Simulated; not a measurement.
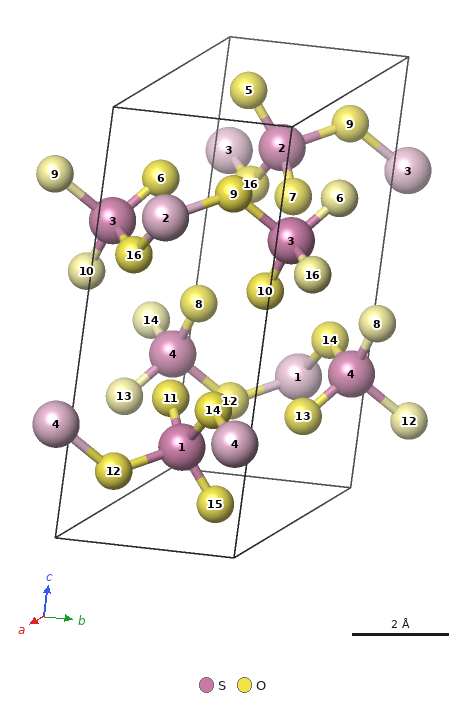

*The input geometry (ball-and-stick view of the cell of the calculation, seen slightly off an axis; neighbours outside the cell are drawn fainter; atoms are numbered from 1 in the order of the input).*

**Field-gradient calculation of SO₃**

System: SO₃ (16 atoms in the cell).
Method: DFT, PBE, plane-wave PAW, default files, scalar-relativistic, no spin polarisation.

The structure derives from a Materials Project entry. Figures and captions count atoms from 1; the log counts them from 0 in places.

## Input file
```yaml
crystal:
  lattice:
    - [6.1389335719, 0.0, 0.0]
    - [0.0, 4.06113924, 0.0]
    - [-3.0569270522, 0.0, 8.5555782954]
  atoms:
    - { symbol: S, position: [0.82205207, 0.5251247, 0.2060327] }
    - { symbol: S, position: [0.17794793, 0.4748753, 0.7939673] }
    - { symbol: S, position: [0.82205207, 0.9748753, 0.7060327] }
    - { symbol: S, position: [0.17794793, 0.0251247, 0.2939673] }
    - { symbol: O, position: [0.28085644, 0.30830019, 0.93555438] }
    - { symbol: O, position: [0.70626804, 0.14104433, 0.79304611] }
    - { symbol: O, position: [0.29373196, 0.64104433, 0.70695389] }
    - { symbol: O, position: [0.28085644, 0.19169981, 0.43555438] }
    - { symbol: O, position: [0.9961134, 0.72548896, 0.83151764] }
    - { symbol: O, position: [0.71914356, 0.80830019, 0.56444562] }
    - { symbol: O, position: [0.70626804, 0.35895567, 0.29304611] }
    - { symbol: O, position: [0.0038866, 0.27451104, 0.16848236] }
    - { symbol: O, position: [0.29373196, 0.85895567, 0.20695389] }
    - { symbol: O, position: [0.9961134, 0.77451104, 0.33151764] }
    - { symbol: O, position: [0.71914356, 0.69169981, 0.06444562] }
    - { symbol: O, position: [0.0038866, 0.22548896, 0.66848236] }
kpoints:
  mp_grid: { grid: [5, 7, 3] }
scf:
  occupations: { method: fermi_dirac, width: 0.01 }
hamiltonian:
  xc: pbe
  pseudopotentials: { kind: paw }
output:
  forces: true
  stress: true
  populations: true
  efg:
    quadrupole_moments_barn: { S: -0.0694, O: -0.02558 }
    contact_densities: true
```

Run as:
```bash
dft run input.yaml --threads 4 --pin off --max-ram 8192MiB --backend cpu --events-out ev --progress --plain --runs-dir out
```

## What the program printed
```
Engine: dft, aarch64-unknown-linux-gnu
Pseudopotentials: kind: paw
Pseudopotential: S, paw, valence charge 6, recommended cutoff 420 eV (normal), S.paw
Pseudopotential: O, paw, valence charge 6, recommended cutoff 420 eV (normal), O.paw
Functional definition: PBE
  parameter kappa = 0.804
  parameter beta = 0.06672455060314922
  exchange = pbe_x(kappa = kappa, mu = beta*pi^2/3)
  correlation = pbe_c(beta = beta)
Crystal: 16 atoms, lattice volume = 213.300 Å³
Basis set: ecut = 420 eV, 4175 PW (Γ), exchange–correlation on 90×60×128 points (8 copies of the dense FFT grid, shifted against one another)
Bands: 64, of which v1, the nominal top of the filled ones, is band 48 counted from 1 (47 counted from 0)
Symmetry: 4 space group operations
Space group: P21/c (ITA 14), of the structure as read, at distance tolerance 6.0e-5 Å
k-points: 32 of 105
Non-local potential: S, projectors of the file, l = 0: 2, l = 1: 2, l = 2: 2
Non-local potential: O, projectors of the file, l = 0: 2, l = 1: 2, l = 2: 1
PAW form: soft (Blöchl's): semilocal exchange-correlation on the pseudo side does not see the compensation charge
PAW one-centre angular grid: S, 110 points (default); XC on 64 Gauss nodes
PAW one-centre angular grid: O, 110 points (default); XC on 64 Gauss nodes
Initial density: superposition of atomic densities (neutral atoms: chi_scale 0, normalization atom), corrected by the library's trained network
Initial wavefunctions: pseudopotential atomic-orbital guess
Functional: x = pbe(κ = 0.804, μ = 0.2195149727645171), c = pbe(β = 0.06672455060314922)
SCF iter   1: F=—  HF=-10404.063792 eV  |F-HF|=—  |Δ(HF+E_count)|=         —  Δρ=4.65e-3  dr2=2.81e-2  ethr=1.77e-3  ⟨swp⟩=6.2  Hψ=9818  notcnv=0  defer=109
preconditioner: auto → Resta (q_TF=auto, 2.388 Å⁻¹)  ε∞=3.3  [insulator: Δε(μ)=5.606 eV  Ē_g=16.530 eV  σ=0.010 eV  W_gap=1.00  n_scr=50 (ndim 8)  ℏωp=24.9 eV  f_vac=0.184  D(μ)=0.00/eV (n_scr^D=0)  ε∞_Penn≈3.3]
SCF iter   2: F=—  HF=-10404.009712 eV  |F-HF|=—  |Δ(HF+E_count)|=   5.41e-2  Δρ=2.47e-3  dr2=5.03e-3  ethr=2.93e-5  ⟨swp⟩=3.0  Hψ=3849  notcnv=0  defer=289
SCF iter   3: F=—  HF=-10404.020404 eV  |F-HF|=—  |Δ(HF+E_count)|=   1.07e-2  Δρ=1.11e-3  dr2=1.24e-3  ethr=5.24e-6  ⟨swp⟩=2.2  Hψ=3181  notcnv=0  defer=289
SCF iter   4: F=—  HF=-10404.022898 eV  |F-HF|=—  |Δ(HF+E_count)|=   2.49e-3  Δρ=1.32e-4  dr2=3.26e-5  ethr=1.29e-6  ⟨swp⟩=2.1  Hψ=3140  notcnv=0  defer=289
SCF iter   5: F=—  HF=-10404.022713 eV  |F-HF|=—  |Δ(HF+E_count)|=   1.84e-4  Δρ=5.63e-5  dr2=6.60e-6  ethr=3.39e-8  ⟨swp⟩=2.3  Hψ=3294  notcnv=0  defer=289
SCF iter   6: F=—  HF=-10404.022720 eV  |F-HF|=—  |Δ(HF+E_count)|=   6.62e-6  Δρ=3.03e-5  dr2=1.49e-6  ethr=6.87e-9  ⟨swp⟩=2.0  Hψ=2899  notcnv=0  defer=289
SCF iter   7: F=—  HF=-10404.022720 eV  |F-HF|=—  |Δ(HF+E_count)|=   1.61e-7  Δρ=9.62e-6  dr2=1.58e-7  ethr=1.56e-9  ⟨swp⟩=2.0  Hψ=3074  notcnv=0  defer=289
SCF iter   8: F=-10404.022720 eV  HF=-10404.022720 eV  |F-HF|=6.76e-9  |Δ(HF+E_count)|=   6.25e-8  Δρ=3.60e-6  dr2=2.43e-8  ethr=1.04e-10  ⟨swp⟩=12.7  Hψ=9599  notcnv=0
SCF 1 converged in 8 iterations: F = -10404.022720 eV  dr2 = 2.43e-8
  greatest PAW one-centre occupation: 0.887 electrons in one spin orbital (limit 2), on the O atom at site 14 (counted from 0), in its partial waves of l = 0
SCF converged after 8 iterations
Free energy (F): -10404.022720 eV
Harris-Foulkes:  -10404.022720 eV  (|F-HF|=6.76e-9)
Internal energy: -10404.022720 eV  (E = F + TS)
E sigma→0 (E₀):  -10404.022720 eV
Fermi energy:    3.744553 eV
--- Per-component energies (eV) ---
  E_band       = -646.673966
  E_kinetic    = 2587.483716
  E_local      = -6961.489920  (includes V_loc(G=0)·N_el)
  E_nonlocal   = 682.106621
  E_hartree    = 2492.567830
  E_xc         = -1275.890185
  E_vxc        = -1483.247464  (∫ρ·V_xc dr)
  E_paw        = -4303.757893  (= ΣΔE_a)
  E_vpaw       = -456.692740  (= ΣTr[D̂ρ^β])
  E_aug_tail   = 0.029178  (compensation charges beyond the density's cutoff)
  E_ewald      = -3625.072066
  E_smearing   = -0.000000  (= −TS)
  E_closure    = -0.000000  (closes the sum)
  Σ components = -10404.022720   (vs F -10404.022720, Δ=0.00e0)
--- Forces (eV/Å), atoms counted from 1 ---
  atom   1  S      0.61864405     0.00674984     0.22289861
  atom   2  S     -0.61864405    -0.00674984    -0.22289861
  atom   3  S      0.61864405    -0.00674984     0.22289861
  atom   4  S     -0.61864405     0.00674984    -0.22289861
  atom   5  O      0.23913895    -0.62806149     1.21573464
  atom   6  O     -1.02047459     0.62908961     0.73824910
  atom   7  O      1.02047459     0.62908961    -0.73824910
  atom   8  O      0.23913895     0.62806149     1.21573464
  atom   9  O     -0.19210773     0.00210539     0.50358838
  atom  10  O     -0.23913895    -0.62806149    -1.21573464
  atom  11  O     -1.02047459    -0.62908961     0.73824910
  atom  12  O      0.19210773    -0.00210539    -0.50358838
  atom  13  O      1.02047459    -0.62908961    -0.73824910
  atom  14  O     -0.19210773    -0.00210539     0.50358838
  atom  15  O     -0.23913895     0.62806149    -1.21573464
  atom  16  O      0.19210773     0.00210539    -0.50358838
  max |Σ_I F_I| component: 3.05e-16 eV/Å
--- Stress (GPa, compression-positive) ---
        6.939582       0.000000      -1.141705
        0.000000       6.783832       0.000000
       -1.141708       0.000000       9.301852
  P = ⅓ Tr σ = 7.6751 GPa (76.751 kbar)
--- PAW observables at the nuclei: V_zz in 10²¹ V/m², potentials from the cell's mean, atoms counted from 1 ---
  atom   1  S  V_zz =   -10.388033   η = 0.4082   by run symmetry: allowed   C_q = +17.4320 MHz
            electrostatic potential = -1622.098280 V   contact ρ = 19756.742439 e/Å³
  atom   2  S  V_zz =   -10.388033   η = 0.4082   by run symmetry: allowed   C_q = +17.4320 MHz
            electrostatic potential = -1622.098280 V   contact ρ = 19756.742439 e/Å³
  atom   3  S  V_zz =   -10.388033   η = 0.4082   by run symmetry: allowed   C_q = +17.4320 MHz
            electrostatic potential = -1622.098280 V   contact ρ = 19756.742439 e/Å³
  atom   4  S  V_zz =   -10.388033   η = 0.4082   by run symmetry: allowed   C_q = +17.4320 MHz
            electrostatic potential = -1622.098280 V   contact ρ = 19756.742439 e/Å³
  atom   5  O  V_zz =   +10.714753   η = 0.1195   by run symmetry: allowed   C_q = -6.6273 MHz
            electrostatic potential = -617.582222 V   contact ρ = 2160.570986 e/Å³
  atom   6  O  V_zz =   +10.701631   η = 0.1055   by run symmetry: allowed   C_q = -6.6192 MHz
            electrostatic potential = -617.570532 V   contact ρ = 2160.559117 e/Å³
  atom   7  O  V_zz =   +10.701631   η = 0.1055   by run symmetry: allowed   C_q = -6.6192 MHz
            electrostatic potential = -617.570532 V   contact ρ = 2160.559117 e/Å³
  atom   8  O  V_zz =   +10.714753   η = 0.1195   by run symmetry: allowed   C_q = -6.6273 MHz
            electrostatic potential = -617.582222 V   contact ρ = 2160.570986 e/Å³
  atom   9  O  V_zz =   +17.021289   η = 0.6161   by run symmetry: allowed   C_q = -10.5280 MHz
            electrostatic potential = -615.788654 V   contact ρ = 2159.038637 e/Å³
  atom  10  O  V_zz =   +10.714753   η = 0.1195   by run symmetry: allowed   C_q = -6.6273 MHz
            electrostatic potential = -617.582222 V   contact ρ = 2160.570986 e/Å³
  atom  11  O  V_zz =   +10.701631   η = 0.1055   by run symmetry: allowed   C_q = -6.6192 MHz
            electrostatic potential = -617.570532 V   contact ρ = 2160.559117 e/Å³
  atom  12  O  V_zz =   +17.021289   η = 0.6161   by run symmetry: allowed   C_q = -10.5280 MHz
            electrostatic potential = -615.788654 V   contact ρ = 2159.038637 e/Å³
  atom  13  O  V_zz =   +10.701631   η = 0.1055   by run symmetry: allowed   C_q = -6.6192 MHz
            electrostatic potential = -617.570532 V   contact ρ = 2160.559117 e/Å³
  atom  14  O  V_zz =   +17.021289   η = 0.6161   by run symmetry: allowed   C_q = -10.5280 MHz
            electrostatic potential = -615.788654 V   contact ρ = 2159.038637 e/Å³
  atom  15  O  V_zz =   +10.714753   η = 0.1195   by run symmetry: allowed   C_q = -6.6273 MHz
            electrostatic potential = -617.582222 V   contact ρ = 2160.570986 e/Å³
  atom  16  O  V_zz =   +17.021289   η = 0.6161   by run symmetry: allowed   C_q = -10.5280 MHz
            electrostatic potential = -615.788654 V   contact ρ = 2159.038637 e/Å³
--- Band table (eV; the first three rows and the last of 32) ---
  k-point 0: bands = ["-22.5233", "-22.4837", "-20.6719", "-20.6691", "-18.3690", "-18.3270", "-17.9312", "-17.8939", "-17.8911", "-17.8825", "-17.8321", "-17.8300", "-10.6355", "-10.6042", "-8.0555", "-8.0547", "-5.6786", "-5.1224", "-4.4417", "-4.2157", "-4.1134", "-3.8894", "-3.7702", "-3.5643", "-3.4027", "-3.1331", "-2.7268", "-2.6490", "-2.3507", "-2.2671", "-1.8463", "-1.7180", "-1.2941", "-0.9547", "-0.7763", "-0.6983", "-0.6696", "-0.3324", "-0.0668", "-0.0335", "0.1205", "0.2503", "0.2838", "0.3779", "0.5441", "0.6750", "0.7418", "0.8591", "6.5604", "7.3165", "8.1314", "8.3624", "8.8670", "9.2168", "9.6267", "9.7101", "10.1171", "10.4631", "10.5133", "10.6022", "10.7485", "11.0177", "11.6545", "12.2262"]
  k-point 1: bands = ["-22.5135", "-22.4937", "-20.6712", "-20.6698", "-18.3577", "-18.3367", "-17.9237", "-17.9060", "-17.8849", "-17.8794", "-17.8346", "-17.8339", "-10.6277", "-10.6120", "-8.0554", "-8.0549", "-5.5585", "-5.2846", "-4.3931", "-4.2801", "-4.0739", "-3.9596", "-3.6994", "-3.6017", "-3.3467", "-3.2117", "-2.6946", "-2.6580", "-2.2814", "-2.2597", "-1.7093", "-1.5771", "-1.4208", "-1.1624", "-0.7659", "-0.7360", "-0.5674", "-0.4169", "-0.0775", "-0.0634", "0.1782", "0.2412", "0.3048", "0.3596", "0.5673", "0.6395", "0.7855", "0.8430", "6.7645", "7.1443", "8.1921", "8.3074", "8.9245", "9.0918", "9.6523", "9.6936", "10.2025", "10.3630", "10.5220", "10.6768", "10.7964", "10.8843", "11.8028", "12.1488"]
  k-point 2: bands = ["-22.4422", "-22.4033", "-20.7720", "-20.7636", "-18.3466", "-18.3093", "-17.9433", "-17.9227", "-17.9005", "-17.8937", "-17.8476", "-17.8352", "-10.5066", "-10.4739", "-8.2745", "-8.2420", "-5.4599", "-4.9891", "-4.5445", "-4.3562", "-4.0725", "-4.0280", "-3.9264", "-3.7971", "-3.0934", "-2.9347", "-2.9152", "-2.9144", "-2.1694", "-1.9289", "-1.7768", "-1.5371", "-1.2520", "-0.9717", "-0.8611", "-0.8267", "-0.6665", "-0.3198", "0.0011", "0.0465", "0.1436", "0.2629", "0.2706", "0.2995", "0.5671", "0.6638", "0.7072", "0.8014", "6.7902", "7.3756", "8.1634", "8.3426", "8.9074", "9.1953", "9.3943", "9.5038", "10.2429", "10.5137", "10.5826", "10.6340", "10.9996", "11.1970", "11.4203", "12.4580"]
  k-point 31: bands = ["-21.8420", "-21.8306", "-21.4347", "-21.4273", "-18.1899", "-18.1799", "-18.0741", "-18.0691", "-17.9336", "-17.9187", "-17.8925", "-17.8820", "-9.6980", "-9.6803", "-9.1917", "-9.1665", "-4.7531", "-4.7014", "-4.6568", "-4.6282", "-4.4412", "-4.4172", "-4.2388", "-4.1627", "-3.0528", "-3.0223", "-2.8462", "-2.8298", "-1.7627", "-1.6842", "-1.5469", "-1.5261", "-1.0756", "-0.9904", "-0.7630", "-0.7269", "-0.2796", "-0.2178", "-0.0616", "-0.0571", "0.2533", "0.3232", "0.3657", "0.3908", "0.5648", "0.5786", "0.6836", "0.6999", "7.6462", "7.6602", "7.8450", "7.8864", "9.1189", "9.1515", "9.1886", "9.2005", "10.5672", "10.6754", "10.6904", "10.7902", "11.8493", "11.9784", "12.0456", "12.4074"]
--- Löwdin populations: 16 sites ---
  site symbol       q [e]
     0      S      3.5333
     1      S      3.5333
     2      S      3.5333
     3      S      3.5333
     4      O      6.6377
     5      O      6.6364
     6      O      6.6364
     7      O      6.6377
     8      O      6.6425
     9      O      6.6377
    10      O      6.6364
    11      O      6.6425
    12      O      6.6364
    13      O      6.6425
    14      O      6.6377
    15      O      6.6425
  spilling = 0.022920 (of n_electrons = 96.000000)
```

## File populations.tsv
```
# site	symbol	l	j	q
# orbitals = lowdin
# n_electrons = 96.000000
# spilling = 0.022920
0	S	0_3S	-	0.993055
0	S	1_3P	-	2.540289
1	S	0_3S	-	0.993055
1	S	1_3P	-	2.540289
2	S	0_3S	-	0.993055
2	S	1_3P	-	2.540289
3	S	0_3S	-	0.993055
3	S	1_3P	-	2.540289
4	O	0_2S	-	1.782462
4	O	1_2P	-	4.855237
5	O	0_2S	-	1.782012
5	O	1_2P	-	4.854396
6	O	0_2S	-	1.782012
6	O	1_2P	-	4.854396
7	O	0_2S	-	1.782462
7	O	1_2P	-	4.855237
8	O	0_2S	-	1.757635
8	O	1_2P	-	4.884825
9	O	0_2S	-	1.782462
9	O	1_2P	-	4.855237
10	O	0_2S	-	1.782012
10	O	1_2P	-	4.854396
11	O	0_2S	-	1.757635
11	O	1_2P	-	4.884825
12	O	0_2S	-	1.782012
12	O	1_2P	-	4.854396
13	O	0_2S	-	1.757635
13	O	1_2P	-	4.884825
14	O	0_2S	-	1.782462
14	O	1_2P	-	4.855237
15	O	0_2S	-	1.757635
15	O	1_2P	-	4.884825
```

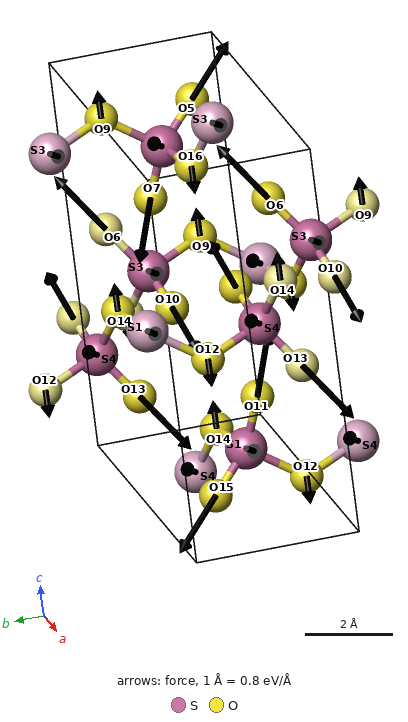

*Forces on the atoms as black arrows (ball-and-stick view of the cell of the calculation, seen at an oblique angle; neighbours outside the cell are drawn fainter; atoms are numbered from 1 in the order of the input).*

The largest act on O6, O7, O11, O13 (1.41 eV/Å); O5, O8, O10, O15 (1.39 eV/Å); all 4 S atoms (0.66 eV/Å); O9, O12, O14, O16 (0.54 eV/Å). The geometry is not a stationary point of this energy.

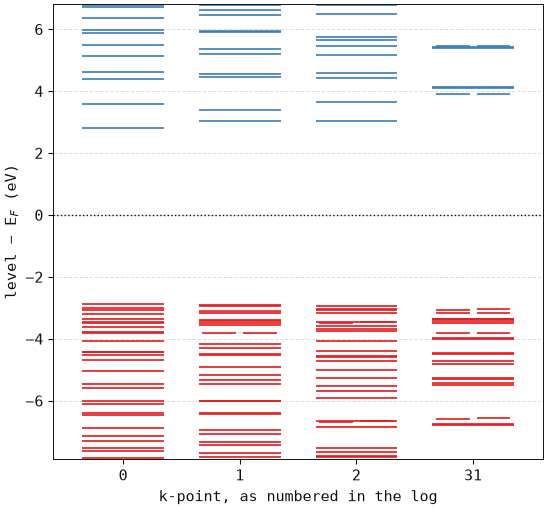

*Kohn–Sham levels near the Fermi level (dotted) at the few k-points that the log prints; levels within 0.02 eV of each other stand side by side.*

Among these points the highest filled and lowest empty levels are 5.70 eV apart; the gap on the full mesh, 5.64 eV, has an edge at a point that isn't printed.

## Results in brief

- outcome: converged
- space group (tolerance 0.01 Å): P2₁/c (14)
- electrons treated: 96
- free energy: −10404.0227 eV
- Fermi energy: 3.745 eV
- gap on the k-point mesh: 5.64 eV
- pressure: 7.68 GPa
- field gradient V_zz (10²¹ V/m²): S −10.39, S −10.39, S −10.39, S −10.39, O 10.71, O 10.70, O 10.70, O 10.71 (the first 8 of 16 sites)
- largest force (length of the vector): 1.408 eV/Å
- hardware: 4 threads of Arm Neoverse N1, 54 GiB of memory available, shared host
- wall time: 19 s (CPU time 71 s)
- peak memory: 0.81 GiB

The cell is under a pressure of 7.7 GPa at this level, so it is not at its equilibrium volume.
